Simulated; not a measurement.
# CHBS (triplet): inputs that go wrong at distance C2–H4 = 0.980 Å

2 inputs are run for CHBS (triplet) as typed; the log has to tell whether the result can be used and what must change.

Method: the settings change from run to run; program: unnamed code, Gaussian basis.

### 1 The system

The geometry derives from a PBE0/def2-TZVP stationary point (not a proven minimum). One bond is set to the value named and the two fragments are kept rigid.

4 atoms, charge 0, spin multiplicity 3.

Atoms are counted from 1 here; the program's logs count them from 0.

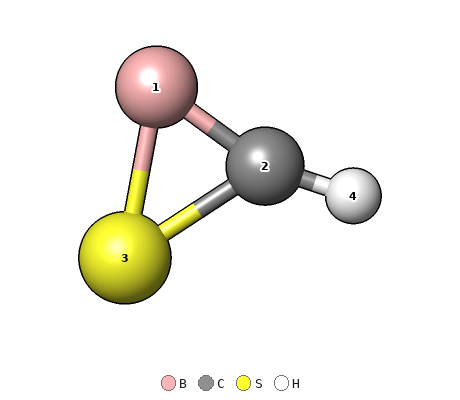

The geometry (boron pink, carbon grey, sulfur yellow, hydrogen white); atoms are numbered from 1 in the order of the file.

### 2 Input 1

File in.yaml:

```yaml
crystal:
  periodic: [false, false, false]
  atoms:
    - {symbol: B, position_ang: [0.000000, -0.939256, 0.806335]}
    - {symbol: C, position_ang: [0.000000, 0.457979, 1.027581]}
    - {symbol: S, position_ang: [0.000000, 0.103172, -0.702826]}
    - {symbol: H, position_ang: [0.000000, 1.334836, 1.465213]}
basis:
  gaussian: {orbitals: cc-pVDZ}
magnetization: {spin_polarized: false, initial_magnetization: 3}
correlation: {method: bccd_t, electrons: valence}
```

Command:

```sh
> dft run in.yaml --threads 1 --pin off --events-out ev --progress --plain --max-ram 2393MiB
```

Log:

```text
Error: a molecule whose nuclei and cores have a total charge of 28 cannot have a net charge of 0 together with 3 unpaired electrons
```

It took 0.03 s on 1 thread of Arm Neoverse V1, shared host.

What is wrong: The run was refused. The number of unpaired electrons doesn't fit the electron count. Fix: make charge and initial_magnetization agree.

### 3 Input 2

File in.yaml:

```yaml
crystal:
  periodic: [false, false, false]
  atoms:
    - {symbol: B, position_ang: [0.000000, -0.939256, 0.806335]}
    - {symbol: C, position_ang: [0.000000, 0.457979, 1.027581]}
    - {symbol: S, position_ang: [0.000000, 0.103172, -0.702826]}
    - {symbol: H, position_ang: [0.000000, 1.334836, 1.465213]}
basis:
  gaussian: {orbitals: STO-3G}
magnetization: {spin_polarized: false, initial_magnetization: 2}
correlation: {active_space: {ras: {orbitals: [6, 2, 5], electrons: 15, max_holes: 2, max_particles: 2}, fixed_orbitals: true}}
accuracy: high
```

The command is unchanged.

Log:

```text
Functional definition: HF
  name "HF"
  cite "Fock, Z. Phys. 61, 126 (1930) doi:10.1007/BF01340294"
  parent pbe
  exchange = exact_x
  correlation = 0
366 factors; integrals over basis functions are off by at most 1.1e-8 eV
mean field evaluation 1: about -12389.7307 eV, gradient 1.2e1 eV
mean field evaluation 2: about -12389.7882 eV, gradient 1.2e1 eV
mean field evaluation 4: about -12391.2109 eV, gradient 2.4e0 eV
mean field evaluation 8: about -12391.2755 eV, gradient 1.9e-4 eV
mean field evaluation 16: about -12391.1873 eV, gradient 1.0e0 eV
mean field -12391.27467575 eV, -455.3709452263 hartree, gradient 8.9e-8 eV, S^2 2.000000; 2 other end points of the search recorded, 0 dependent functions left out
reference -12391.27467575 eV, -455.3709452263 hartree; 15, 13 occupied and 5, 7 virtual orbitals, 366 factors
Error: 15 electrons in 13 orbitals form no window around the highest filled level of the reference
```

Run time: 0.15 s. Hardware: 1 thread of Arm Neoverse V1, shared host.

What is wrong: The run stopped with an error. The electron count of the restricted space is wrong. To mend it, count the correlated electrons again.

### 4 How the runs ended

```csv
input,level,ended,cause,time
1,BCCD(T) on ROHF/cc-pVDZ,refused,the number of unpaired electrons doesn't fit the electron count,0.03 s
2,CISD/STO-3G,stopped by an error,the electron count of the restricted space is wrong,0.15 s
```

1 refused, 1 stopped by an error.
